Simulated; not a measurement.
# AlBH (doublet): one geometry, many settings at distance B1–H3 = 1.637 Å

What do other methods and options give for AlBH (doublet) at this geometry, and how long do they take?

Method: the settings change from run to run; program: unnamed code, Gaussian basis.

19 further runs of the same task are left out: 4 for a mislabelled method, 12 that didn't finish, 3 set aside as unsound or not needed.

## (1) The geometry

The geometry derives from a PBE0/def2-TZVP stationary point (not a proven minimum). One bond is set to the value named and the two fragments are kept rigid.

3 atoms, charge 0, spin multiplicity 2.

Atoms are counted from 1 here; the program's logs count them from 0.

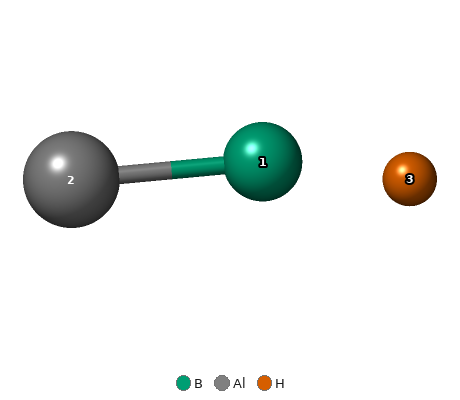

The structure; boron teal, aluminium grey, hydrogen orange; atoms are numbered from 1 in the order of the file.

## (2) MP2 on ROHF/def2-mTZVP

Input file in.yaml:

```yaml
crystal:
  periodic: [false, false, false]
  atoms:
    - {symbol: B, position_ang: [0.000000, -0.118670, 0.169871]}
    - {symbol: Al, position_ang: [0.000000, -0.060039, -1.949504]}
    - {symbol: H, position_ang: [0.000000, 0.178709, 1.779633]}
basis:
  gaussian: {orbitals: def2-mTZVP}
magnetization: {spin_polarized: false, initial_magnetization: 1}
correlation: {method: mp2, electrons: valence}
```

Started as:

```console
$ dft run in.yaml --threads 1 --pin off --events-out ev --progress --plain --max-ram 2393MiB
```

Standard output:

```text
Functional definition: HF
  name "HF"
  cite "Fock, Z. Phys. 61, 126 (1930) doi:10.1007/BF01340294"
  parent pbe
  exchange = exact_x
  correlation = 0
402 factors; integrals over basis functions are off by at most 1.0e-3 eV
mean field evaluation 1: about -7264.7865 eV, gradient 8.9e0 eV
mean field evaluation 2: about -7264.7878 eV, gradient 8.9e0 eV
mean field evaluation 4: about -7265.7662 eV, gradient 1.6e0 eV
mean field evaluation 8: about -7265.8216 eV, gradient 3.6e-3 eV
mean field evaluation 16: about -7265.8230 eV, gradient 1.1e-1 eV
mean field evaluation 32: about -7265.8387 eV, gradient 1.8e-6 eV
mean field evaluation 64: about -7262.0474 eV, gradient 1.5e1 eV
mean field evaluation 96: about -7265.8216 eV, gradient 8.7e-4 eV
mean field evaluation 128: about -7265.8216 eV, gradient 2.1e-6 eV
mean field -7265.83866740 eV, -267.0146460646 hartree, gradient 1.8e-6 eV, S^2 0.750000; 9 other end points of the search recorded, 0 dependent functions left out
mean field evaluation 160: about -7265.9921 eV, gradient 7.6e-2 eV
mean field evaluation 192: about -7265.7930 eV, gradient 2.1e0 eV
mean field evaluation 224: about -7265.9959 eV, gradient 3.7e-2 eV
mean field evaluation 256: about -7265.9960 eV, gradient 9.5e-4 eV
mean field evaluation 288: about -7264.3441 eV, gradient 4.6e0 eV
mean field evaluation 320: about -7265.9960 eV, gradient 3.3e-4 eV
6 core orbitals not correlated: weight in the atoms' cores, before any rotation towards them, 1.000 or more for the frozen orbitals, at most 0.000 for the correlated occupied ones
reference -7265.83866740 eV, -267.0146460646 hartree; 4, 3 occupied and 34, 35 virtual orbitals, 402 factors
second order -2.59493974 eV of doubles, -0.03857695 eV of singles
Total energy: -7268.47218409 eV, -267.1114260179 hartree
```

Wall time 4.1 s (1 thread of Arm Neoverse N1, shared host).

## (3) CCSDT on UHF/6-31G

Input file in.yaml:

```yaml
crystal:
  periodic: [false, false, false]
  atoms:
    - {symbol: B, position_ang: [0.000000, -0.118670, 0.169871]}
    - {symbol: Al, position_ang: [0.000000, -0.060039, -1.949504]}
    - {symbol: H, position_ang: [0.000000, 0.178709, 1.779633]}
basis:
  gaussian: {orbitals: 6-31G}
magnetization: {spin_polarized: true, initial_magnetization: 1}
correlation: {method: ccsdt, electrons: outside_noble_gas, diis_vectors: 4}
output: {forces: true}
```

Launched as before.

Standard output, shortened:

```text
Functional definition: HF
  name "HF"
  cite "Fock, Z. Phys. 61, 126 (1930) doi:10.1007/BF01340294"
  parent pbe
[...]
496 factors; integrals over basis functions are off by at most 2.0e-7 eV
[...]
mean field -7264.97734310 eV, -266.9829929805 hartree, gradient 2.5e-6 eV, S^2 1.166774; 25 other end points of the search recorded, 0 dependent functions left out
determinant -7264.97734310 eV, -266.9829929805 hartree, with singles and doubles -7267.53993840 eV, -267.0771666208 hartree
determinant -7264.97099739 eV, -266.9827597797 hartree, with singles and doubles -7267.54022637 eV, -267.0771772034 hartree
determinant -7264.92946721 eV, -266.9812335738 hartree, with singles and doubles -7267.53991394 eV, -267.0771657219 hartree
determinant -7264.92035753 eV, -266.9808987995 hartree, with singles and doubles -7267.57923078 eV, -267.0786105891 hartree
[...]
determinant -7264.88935621 eV, -266.9797595218 hartree, with singles and doubles -7267.57825954 eV, -267.0785748966 hartree
6 core orbitals not correlated: weight in the atoms' cores, before any rotation towards them, 1.000 or more for the frozen orbitals, at most 0.000 for the correlated occupied ones
reference -7264.88935621 eV, -266.9797595218 hartree; 4, 3 occupied and 14, 15 virtual orbitals, 496 factors
second order -1.77558179 eV of doubles, -0.00000000 eV of singles
cycle   1  -2.28362863 eV  change   -5.1e-1 eV  update   8.9e-2
[...]
cycle  58  -2.79436061 eV  change    8.2e-8 eV  update   8.1e-7
[...]
Total energy: -7267.68371682 eV, -267.0824503801 hartree
Atom 0 at     0.000000    -0.118670     0.169871 Å, force     0.000000     0.473197     4.339474 eV/Å
Atom 1 at     0.000000    -0.060039    -1.949504 Å, force    -0.000000     0.066320    -1.178712 eV/Å
Atom 2 at     0.000000     0.178709     1.779633 Å, force    -0.000000    -0.539517    -3.160762 eV/Å
Dipole moment:     0.000000    -0.077337    -0.016885 e Å
```

Wall time 17 s (1 thread of Arm Neoverse N1, shared host).

From the report: ⟨S²⟩ of the determinant 0.783 (pure doublet: 0.75); correlation -2.7944 eV; T1 0.041; largest double amplitude 0.11.

## (4) MRCISD+Q(relaxed)(5,5)/STO-3G

Input file in.yaml:

```yaml
crystal:
  periodic: [false, false, false]
  atoms:
    - {symbol: B, position_ang: [0.000000, -0.118670, 0.169871]}
    - {symbol: Al, position_ang: [0.000000, -0.060039, -1.949504]}
    - {symbol: H, position_ang: [0.000000, 0.178709, 1.779633]}
basis:
  gaussian: {orbitals: STO-3G}
magnetization: {spin_polarized: false, initial_magnetization: 1}
correlation: {method: fic_mrcisd_q_relaxed, electrons: outside_noble_gas, active_space: {window: {electrons: 5, orbitals: 5}}}
```

Launched as before.

Standard output:

```text
Functional definition: HF
  name "HF"
  cite "Fock, Z. Phys. 61, 126 (1930) doi:10.1007/BF01340294"
  parent pbe
  exchange = exact_x
  correlation = 0
166 factors; integrals over basis functions are off by at most 1.6e-4 eV
mean field evaluation 1: about -7173.3551 eV, gradient 1.4e1 eV
mean field evaluation 2: about -7173.3753 eV, gradient 1.4e1 eV
mean field evaluation 4: about -7175.3597 eV, gradient 1.9e0 eV
mean field evaluation 8: about -7175.3975 eV, gradient 1.2e-3 eV
mean field evaluation 16: about -7175.3331 eV, gradient 9.2e-1 eV
mean field evaluation 32: about -7175.2814 eV, gradient 2.8e0 eV
mean field evaluation 64: about -7175.3428 eV, gradient 2.2e-5 eV
mean field evaluation 96: about -7175.3975 eV, gradient 1.6e-3 eV
mean field -7175.39748260 eV, -263.6909938263 hartree, gradient 2.4e-6 eV, S^2 0.750000; 9 other end points of the search recorded, 0 dependent functions left out
reference -7175.39748260 eV, -263.6909938263 hartree; 10, 9 occupied and 5, 6 virtual orbitals, 166 factors
state -7176.73326740 eV, -263.7400830124 hartree
contracted CI cycle   1: correlation -0.00000000 eV, -0.0000000000 hartree, residual 5.44e0 eV
contracted CI cycle   2: correlation -1.05028406 eV, -0.0385972273 hartree, residual 1.66e0 eV
contracted CI cycle   3: correlation -1.16591638 eV, -0.0428466366 hartree, residual 6.66e-1 eV
contracted CI cycle   4: correlation -1.18179372 eV, -0.0434301181 hartree, residual 3.39e-1 eV
contracted CI cycle   5: correlation -1.18660100 eV, -0.0436067823 hartree, residual 1.35e-1 eV
contracted CI cycle   6: correlation -1.18745357 eV, -0.0436381138 hartree, residual 7.00e-2 eV
contracted CI cycle   7: correlation -1.18770471 eV, -0.0436473430 hartree, residual 3.97e-2 eV
contracted CI cycle   8: correlation -1.18779786 eV, -0.0436507661 hartree, residual 2.33e-2 eV
contracted CI cycle   9: correlation -1.18782262 eV, -0.0436516761 hartree, residual 1.20e-2 eV
contracted CI cycle  10: correlation -1.18782884 eV, -0.0436519048 hartree, residual 6.00e-3 eV
contracted CI cycle  11: correlation -1.18783045 eV, -0.0436519637 hartree, residual 3.45e-3 eV
contracted CI cycle  12: correlation -1.18783092 eV, -0.0436519811 hartree, residual 1.92e-3 eV
contracted CI cycle  13: correlation -1.18783108 eV, -0.0436519871 hartree, residual 1.06e-3 eV
state -7176.73326740 eV, -263.7400830124 hartree; corrected -7177.99237793 eV, -263.7863544710 hartree
state -7176.68575160 eV, -263.7383368388 hartree
contracted CI cycle   1: correlation -0.00000000 eV, -0.0000000000 hartree, residual 5.49e0 eV
contracted CI cycle   2: correlation -1.13127932 eV, -0.0415737480 hartree, residual 1.56e0 eV
contracted CI cycle   3: correlation -1.23604708 eV, -0.0454238925 hartree, residual 5.57e-1 eV
contracted CI cycle   4: correlation -1.24693588 eV, -0.0458240485 hartree, residual 2.69e-1 eV
contracted CI cycle   5: correlation -1.24999016 eV, -0.0459362911 hartree, residual 1.33e-1 eV
contracted CI cycle   6: correlation -1.25081194 eV, -0.0459664911 hartree, residual 6.76e-2 eV
contracted CI cycle   7: correlation -1.25105411 eV, -0.0459753906 hartree, residual 3.32e-2 eV
contracted CI cycle   8: correlation -1.25111145 eV, -0.0459774978 hartree, residual 1.78e-2 eV
contracted CI cycle   9: correlation -1.25112791 eV, -0.0459781026 hartree, residual 1.00e-2 eV
contracted CI cycle  10: correlation -1.25113255 eV, -0.0459782731 hartree, residual 5.09e-3 eV
contracted CI cycle  11: correlation -1.25113373 eV, -0.0459783167 hartree, residual 2.66e-3 eV
contracted CI cycle  12: correlation -1.25113404 eV, -0.0459783278 hartree, residual 1.17e-3 eV
state -7176.68575160 eV, -263.7383368388 hartree; corrected -7178.01876904 eV, -263.7873243265 hartree
state -7176.68575160 eV, -263.7383368388 hartree; corrected -7178.01876904 eV, -263.7873243265 hartree
state -7176.14489709 eV, -263.7184608023 hartree
contracted CI cycle   1: correlation -0.00000000 eV, -0.0000000000 hartree, residual 6.87e0 eV
contracted CI cycle   2: correlation -1.59890718 eV, -0.0587587550 hartree, residual 1.88e0 eV
contracted CI cycle   3: correlation -1.72346162 eV, -0.0633360464 hartree, residual 7.18e-1 eV
contracted CI cycle   4: correlation -1.74267586 eV, -0.0640421566 hartree, residual 3.12e-1 eV
contracted CI cycle   5: correlation -1.74680255 eV, -0.0641938096 hartree, residual 1.61e-1 eV
contracted CI cycle   6: correlation -1.74781676 eV, -0.0642310813 hartree, residual 7.89e-2 eV
contracted CI cycle   7: correlation -1.74805977 eV, -0.0642400116 hartree, residual 3.91e-2 eV
contracted CI cycle   8: correlation -1.74812102 eV, -0.0642422626 hartree, residual 1.67e-2 eV
contracted CI cycle   9: correlation -1.74813278 eV, -0.0642426946 hartree, residual 8.01e-3 eV
contracted CI cycle  10: correlation -1.74813525 eV, -0.0642427853 hartree, residual 4.20e-3 eV
contracted CI cycle  11: correlation -1.74813615 eV, -0.0642428185 hartree, residual 2.78e-3 eV
contracted CI cycle  12: correlation -1.74813652 eV, -0.0642428323 hartree, residual 1.66e-3 eV
contracted CI cycle  13: correlation -1.74813664 eV, -0.0642428364 hartree, residual 7.22e-4 eV
state -7176.14489709 eV, -263.7184608023 hartree; corrected -7178.02505258 eV, -263.7875552420 hartree
state -7176.14489709 eV, -263.7184608023 hartree; corrected -7178.02505258 eV, -263.7875552420 hartree
the orbitals are reached from a further start. From the first start the search ends at -7176.73320766 eV, -263.7400808171 hartree
WARN: the results are in doubt because another end's mean lies 0.588 eV lower, and its corrected mean 0.033 eV higher
Total energy: -7178.02505258 eV, -263.7875552420 hartree
In doubt: another end's mean lies 0.588 eV lower, and its corrected mean 0.033 eV higher
```

It took 2.1 s on 1 thread of Arm Neoverse N1, shared host.

From the report: 48 determinants; active occupations 1.99, 1.92, 1.00, 0.04, 0.04. Mind the lines of doubt at the end of the log.

[end of part 1 of 2]
